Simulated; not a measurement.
# Effective band structure of Be2B with a Be vacancy, part 3 of 3

Aim: the bands of Be2B with a Be vacancy unfolded onto the small cell's zone, to see what the defect does to them.

DFT, PBEsol, plane-wave PAW, default files, scalar-relativistic.

So far. Step 2 (The host crystal): The run ends at a pressure of -9.90 GPa. Step 4 (Unfolding onto the small cell): The largest force component on a free atom is 0.008 eV/Å, so the atoms are at rest for these settings too. At the Fermi level the DOS is 6.32 states/eV a cell.

**5. Other settings**

This step: DFT, PBEsol, plane-wave PAW, default files, scalar-relativistic; changed: magnetization = {"spin_polarized": true}, scf.mixing.algorithm = "anderson", scf.mixing.beta = 0.05, scf.mixing.ndim = 2.

Other settings are tried.

input.yaml reads:

```yaml
crystal:
  lattice:
    - [0.0, -4.67, -4.67]
    - [4.67, 4.67, 0.0]
    - [4.67, 0.0, 4.67]
  atoms:
    - { symbol: B, position: [0.5003408297, -0.0003408297, 0.001022489], spin: 1.0 }
    - { symbol: B, position: [0.4887230489, 0.4962410163, -0.0037589837], spin: 3.0 }
    - { symbol: B, position: [0.5003408297, -0.0003408297, 0.4996591703], spin: 2.0 }
    - { symbol: B, position: [0.5003408297, 0.501022489, 0.4996591703], spin: 2.0 }
    - { symbol: B, position: [0.0037589837, 0.0112769511, -0.0037589837], spin: 3.0 }
    - { symbol: B, position: [0.0037589837, 0.4962410163, -0.0037589837], spin: 1.0 }
    - { symbol: B, position: [-0.001022489, -0.0003408297, 0.4996591703], spin: 1.0 }
    - { symbol: B, position: [0.0037589837, 0.4962410163, 0.5112769511], spin: 3.0 }
    - { symbol: Be, position: [0.1258053394, 0.3741946606, 0.3758053394], spin: 1.0 }
    - { symbol: Be, position: [0.1258053394, 0.8758053394, 0.3758053394], spin: 3.0 }
    - { symbol: Be, position: [0.125, 0.375, 0.875], spin: 3.0 }
    - { symbol: Be, position: [0.1258053394, 0.8758053394, 0.8741946606], spin: 1.0 }
    - { symbol: Be, position: [0.6241946606, 0.3741946606, 0.3758053394], spin: 1.0 }
    - { symbol: Be, position: [0.625, 0.875, 0.375], spin: 2.0 }
    - { symbol: Be, position: [0.6241946606, 0.3741946606, 0.8741946606], spin: 2.0 }
    - { symbol: Be, position: [0.6241946606, 0.8758053394, 0.8741946606], spin: 2.0 }
    - { symbol: Be, position: [0.3765574406, 0.1234425594, 0.1265574406], spin: 1.0 }
    - { symbol: Be, position: [0.3765574406, 0.6265574406, 0.1265574406], spin: 2.0 }
    - { symbol: Be, position: [0.375, 0.125, 0.625], spin: 3.0 }
    - { symbol: Be, position: [0.3765574406, 0.6265574406, 0.6234425594], spin: 3.0 }
    - { symbol: Be, position: [0.8734425594, 0.1234425594, 0.1265574406], spin: 3.0 }
    - { symbol: Be, position: [0.8734425594, 0.1234425594, 0.6234425594], spin: 3.0 }
    - { symbol: Be, position: [0.8734425594, 0.6265574406, 0.6234425594], spin: 2.0 }
kpoints:
  mp_grid: { grid: [6, 6, 6] }
scf:
  occupations: { method: fermi_dirac, width: 0.05 }
  n_extra_bands: 24
  mixing: { algorithm: anderson, beta: 0.05, ndim: 2 }
hamiltonian:
  xc: pbesol
  pseudopotentials: { kind: paw }
output:
  forces: true
  stress: true
  eigenstates:
    kpoints:
      - [0.0, 0.0, 0.0]
      - [-0.25, 0.25, 0.0]
      - [-0.5, 0.5, 0.0]
      - [0.25, -0.25, 0.0]
      - [-0.125, 0.125, 0.25]
      - [-0.25, 0.25, 0.5]
      # [... 9 more points ...]
      - [0.0, -0.5, 0.5]
      - [0.0, 0.25, 0.25]
    e_range: [-9.0, 4.0]
    unfold: { supercell_matrix: [[-2, 0, 0], [0, 0, 2], [0, 2, 0]] }
magnetization:
  spin_polarized: true
```

On the command line:

```console
$ dft run input.yaml --threads 4 --pin off --max-ram 12288MiB --backend cpu --events-out ev --progress --plain --runs-dir out
```

Numbers of over 12 decimals in the logs are rounded to 6 here.

The program printed:

```text
Warning: the band count 51 (scf.n_extra_bands) hosts the net moment |M| = 48.0000 μB (N_el = 54) but caps the reachable moment at 2·n_bands − N_el = 48.0000 μB, below the 74 bands that the automatic rule leaves for it — a moment growing past the seed, or the majority channel's smearing tail, pins there with fewer empty majority states than that count leaves; raise or omit scf.n_extra_bands unless the cap is intended
scf.n_extra_bands = 24 over 27 filled bands (N_el = 54.0): the run solves 51 bands
Engine: dft, x86_64-unknown-linux-gnu
Pseudopotentials: kind: paw
Pseudopotential: B, paw, valence charge 3, recommended cutoff 420 eV (normal), B.paw
Pseudopotential: Be, paw, valence charge 2, recommended cutoff 420 eV (normal), Be.paw
Functional definition: PBEsol
  exchange = pbesol_x
  correlation = pbesol_c
Crystal: 23 atoms, lattice volume = 203.695 Å³
Basis set: ecut = 420 eV, 3943 PW (Γ), exchange–correlation on 90×90×90 points (8 copies of the dense FFT grid, shifted against one another)
Bands: 51, of which v1, the nominal top of the filled ones, is band 27 counted from 1 (26 counted from 0)
Symmetry: 1 space group operations
Space group: P1 (ITA 1), of the structure as read, at distance tolerance 5.9e-5 Å
Magnetic group: BNS 1.1 (UNI 1), of the structure as read, at distance tolerance 5.9e-5 Å
k-points: 112 of 216 (time reversal used)
Non-local potential: B, projectors of the file, l = 0: 2, l = 1: 2, l = 2: 1
Non-local potential: Be, projectors of the file, l = 0: 2, l = 1: 2, l = 2: 1
PAW form: soft (Blöchl's): semilocal exchange-correlation on the pseudo side does not see the compensation charge
PAW frozen core: B, regenerated for the run's functional, and the local potential with it (the file was generated under x = pbe(κ = 0.804, μ = 0.219515), c = pbe(β = 0.066725))
PAW frozen core: Be, regenerated for the run's functional, and the local potential with it (the file was generated under x = pbe(κ = 0.804, μ = 0.219515), c = pbe(β = 0.066725))
PAW one-centre angular grid: B, 110 points (default); XC on 64 Gauss nodes
PAW one-centre angular grid: Be, 110 points (default); XC on 64 Gauss nodes
Initial density: superposition of atomic densities (chi_scale 0.1, normalization cell)
Starting moments: Σ|m| = 48 μB on 23 of 23 sites
Initial wavefunctions: pseudopotential atomic-orbital guess
Functional: x = pbesol(κ = 0.804, μ = 0.123457), c = pbesol(β = 0.046)
SCF iter   1: F=—  HF=-2545.877965 eV  |F-HF|=—  |Δ(HF+E_count)|=         —  Δρ=8.78e-2 (↑7.92e-2 ↓8.78e-2)  dr2=1.20e1  dr2_m=1.16e1  M=9.841 μB ∫|m|=9.841 μB  β_m=0.05  ethr=3.10e-3  ⟨swp⟩=10.1  Hψ=95494  notcnv=0
preconditioner: auto → Kerker (q_TF=auto, 2.187 Å⁻¹)  [metal: Δε(μ)=0.002 eV  Ē_g=10.226 eV  σ=0.050 eV  W_gap=0.01  n_scr=26 (ndim 2)  ℏωp=19.1 eV  f_vac=0.000  D(μ)=4.27/eV (n_scr^D=26)]
[...]
SCF iter   8: F=—  HF=-2556.574375 eV  |F-HF|=—  |Δ(HF+E_count)|=    1.40e0  Δρ=6.08e-2 (↑5.77e-2 ↓6.08e-2)  dr2=9.25e-1  dr2_m=6.45e0  M=7.664 μB ∫|m|=7.664 μB  β_m=0.05  ethr=1.54e-3  ⟨swp⟩=1.0  Hψ=11566  notcnv=0  κ⁻¹=1.0e0(r=1)
SCF iter   9: F=—  HF=-2557.900442 eV  |F-HF|=—  |Δ(HF+E_count)|=    1.33e0  Δρ=5.85e-2 (↑5.54e-2 ↓5.85e-2)  dr2=1.06e0  dr2_m=5.94e0  M=7.422 μB ∫|m|=7.423 μB  β_m=0.05  ethr=1.54e-3  ⟨swp⟩=1.0  Hψ=11448  notcnv=0  κ⁻¹=1.0e0(r=1)
SCF iter  10: F=—  HF=-2559.081463 eV  |F-HF|=—  |Δ(HF+E_count)|=    1.18e0  Δρ=5.60e-2 (↑5.27e-2 ↓5.60e-2)  dr2=8.55e-1  dr2_m=5.45e0  M=7.181 μB ∫|m|=7.181 μB  β_m=0.05  ethr=1.54e-3  ⟨swp⟩=1.1  Hψ=11573  notcnv=0  defer=3  κ⁻¹=1.0e0(r=1)
[...]
spin-set hold released at iteration 15 (site moments' squared step at or under half its running peak, from the soft ceiling on): the magnetisation degrees of freedom join the quasi-Newton model from the next iteration; the mixer history was flushed
[...]
SCF iter  54: F=—  HF=-2571.941952 eV  |F-HF|=—  |Δ(HF+E_count)|=   4.24e-4  Δρ=4.53e-4 (↑4.53e-4 ↓4.47e-4)  dr2=1.35e-4  dr2_m=3.60e-4  M=-0.057 μB ∫|m|=0.057 μB  β_m=0.07  ethr=3.45e-7  ⟨swp⟩=2.0  Hψ=17501  notcnv=0  κ⁻¹=1.0e0(r=1)
SCF iter  55: F=—  HF=-2571.942086 eV  |F-HF|=—  |Δ(HF+E_count)|=   1.34e-4  Δρ=4.29e-4 (↑4.29e-4 ↓4.19e-4)  dr2=1.19e-4  dr2_m=3.18e-4  M=-0.055 μB ∫|m|=0.056 μB  β_m=0.07  ethr=2.51e-7  ⟨swp⟩=1.5  Hψ=14015  notcnv=0  κ⁻¹=1.0e0(r=1)
SCF iter  56: F=—  HF=-2571.942296 eV  |F-HF|=—  |Δ(HF+E_count)|=   2.10e-4  Δρ=3.93e-4 (↑3.93e-4 ↓3.52e-4)  dr2=9.90e-5  dr2_m=2.44e-4  M=-0.049 μB ∫|m|=0.053 μB  β_m=0.08  ethr=2.21e-7  ⟨swp⟩=2.0  Hψ=17177  notcnv=0  κ⁻¹=1.0e0(r=1)
SCF iter  57: F=—  HF=-2571.942316 eV  |F-HF|=—  |Δ(HF+E_count)|=   1.95e-5  Δρ=3.77e-4 (↑3.77e-4 ↓3.24e-4)  dr2=9.03e-5  dr2_m=2.14e-4  M=-0.045 μB ∫|m|=0.051 μB  β_m=0.09  ethr=1.83e-7  ⟨swp⟩=1.0  Hψ=11494  notcnv=0  κ⁻¹=1.0e0(r=1)
SCF iter  58: F=—  HF=-2571.942381 eV  |F-HF|=—  |Δ(HF+E_count)|=   6.57e-5  Δρ=3.48e-4 (↑3.48e-4 ↓2.60e-4)  dr2=7.83e-5  dr2_m=1.60e-4  M=-0.033 μB ∫|m|=0.045 μB  β_m=0.10  ethr=1.67e-7  ⟨swp⟩=2.4  Hψ=17692  notcnv=0  κ⁻¹=1.0e0(r=1)
SCF iter  59: F=—  HF=-2571.942409 eV  |F-HF|=—  |Δ(HF+E_count)|=   2.73e-5  Δρ=3.28e-4 (↑3.28e-4 ↓2.36e-4)  dr2=7.17e-5  dr2_m=1.37e-4  M=-0.027 μB ∫|m|=0.042 μB  β_m=0.05  ethr=1.45e-7  ⟨swp⟩=1.0  Hψ=11445  notcnv=0  κ⁻¹=1.0e0(r=1)
SCF iter  60: F=—  HF=-2571.942426 eV  |F-HF|=—  |Δ(HF+E_count)|=   1.68e-5  Δρ=2.91e-4 (↑2.91e-4 ↓1.96e-4)  dr2=6.08e-5  dr2_m=1.02e-4  M=-0.013 μB ∫|m|=0.035 μB  β_m=0.05  ethr=1.33e-7  ⟨swp⟩=2.0  Hψ=17381  notcnv=0  κ⁻¹=1.0e0(r=1)
SCF iter  61: F=—  HF=-2571.942436 eV  |F-HF|=—  |Δ(HF+E_count)|=   1.01e-5  Δρ=2.77e-4 (↑2.77e-4 ↓1.89e-4)  dr2=5.49e-5  dr2_m=9.40e-5  M=-0.009 μB ∫|m|=0.033 μB  β_m=0.05  ethr=1.13e-7  ⟨swp⟩=1.0  Hψ=11445  notcnv=0  κ⁻¹=1.0e0(r=1)
SCF iter  62: F=—  HF=-2571.942458 eV  |F-HF|=—  |Δ(HF+E_count)|=   2.27e-5  Δρ=2.39e-4 (↑2.39e-4 ↓1.85e-4)  dr2=3.75e-5  dr2_m=7.78e-5  M=0.003 μB ∫|m|=0.025 μB  β_m=0.06  ethr=1.02e-7  ⟨swp⟩=2.0  Hψ=17318  notcnv=0  κ⁻¹=1.0e0(r=1)
SCF iter  63: F=—  HF=-2571.942477 eV  |F-HF|=—  |Δ(HF+E_count)|=   1.90e-5  Δρ=2.25e-4 (↑2.25e-4 ↓1.81e-4)  dr2=3.19e-5  dr2_m=7.19e-5  M=0.005 μB ∫|m|=0.023 μB  β_m=0.06  ethr=6.94e-8  ⟨swp⟩=1.0  Hψ=11441  notcnv=0  κ⁻¹=1.0e0(r=1)
Error: SIGTERM received: cancelled by the caller after 63 completed SCF iterations
```

Run time: 1.9 min. Hardware: 4 threads of AMD EPYC 9R14 (Zen 4), shared host; peak memory 1.8 GiB.

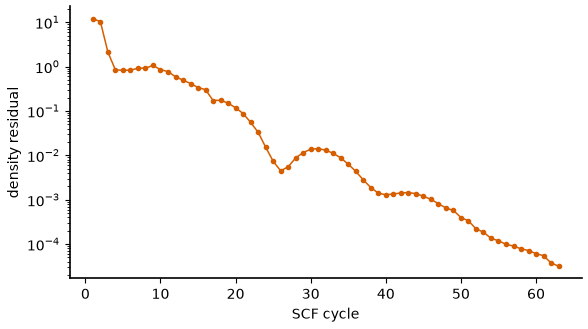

Residual by cycle in this run.

The run was cut off at its time limit.

After 63 cycles the residual stands at 3.2e-5.

The program's message: “Error: SIGTERM received: cancelled by the caller after 63 completed SCF iterations”

**6. What came out**

```yaml
least_gap_of_the_main_run_on_its_meshes_and_path: under 0.05 eV or none
weight_of_the_stored_levels_near_the_edges_6_ev_each_way_at_most_held_by_levels_of_under_half_a_state: 46 %, in 6.6 levels a point
strongest_listed_peak_within_13_ev_of_the_zero_at_1486p7_ev: 6.9 eV binding, mostly B 2s
strongest_listed_peak_within_13_ev_of_the_zero_at_21p2_ev: 1.9 eV binding, mostly B 2p
```

What this shows: In Be2B with a Be vacancy, 33 % of the unfolded weight of the stored levels near the edges (6 eV each way at most) lies in levels of weight 0.8 or more, which follow one band of the small cell, and 46 % in levels under 0.5; close or degenerate levels can share a band's weight without a visible splitting, and the cell has no clear gap on its mesh. At 21.2 eV the valence spectrum has its highest listed peaks within 10.8 eV at 0.1 eV (B 2p), 0.7 eV (B 2p), 1.1 eV (B 2p), 1.9 eV (B 2p) and 3.2 eV (B 2p). At 1486.7 eV the valence spectrum has its highest listed peaks within 12.2 eV at 1.9 eV (B 2s), 2.8 eV (B 2s), 4.2 eV (B 2s) and 6.9 eV (B 2s). The shell named is the one with most of the intensity, cross sections included, not always the one with most states there. Point labels of the unfolded spectra are those of the small cell's ideal zone; band tables of other cells use their own zones, and a strained cell shifts the points a little. One cell of 23 atoms and one direction of each star were sampled; over many such cells the split levels would merge into broadened bands.

[Logs are printed without paths, hosts, clocks, repeated set-up lines and the standing remarks that a program may print on its own settings, such as how far it seeks lower states.]

[Hosts, paths, dates, database ids (printed as entryN), source tags and the programs' standing remarks are cut or masked in the printed files.]

[Maps of the electrostatic potential energy from the program leave out the sawtooth potential of an applied field or a dipole correction, so their vacuum need not be flat; work functions include it.]
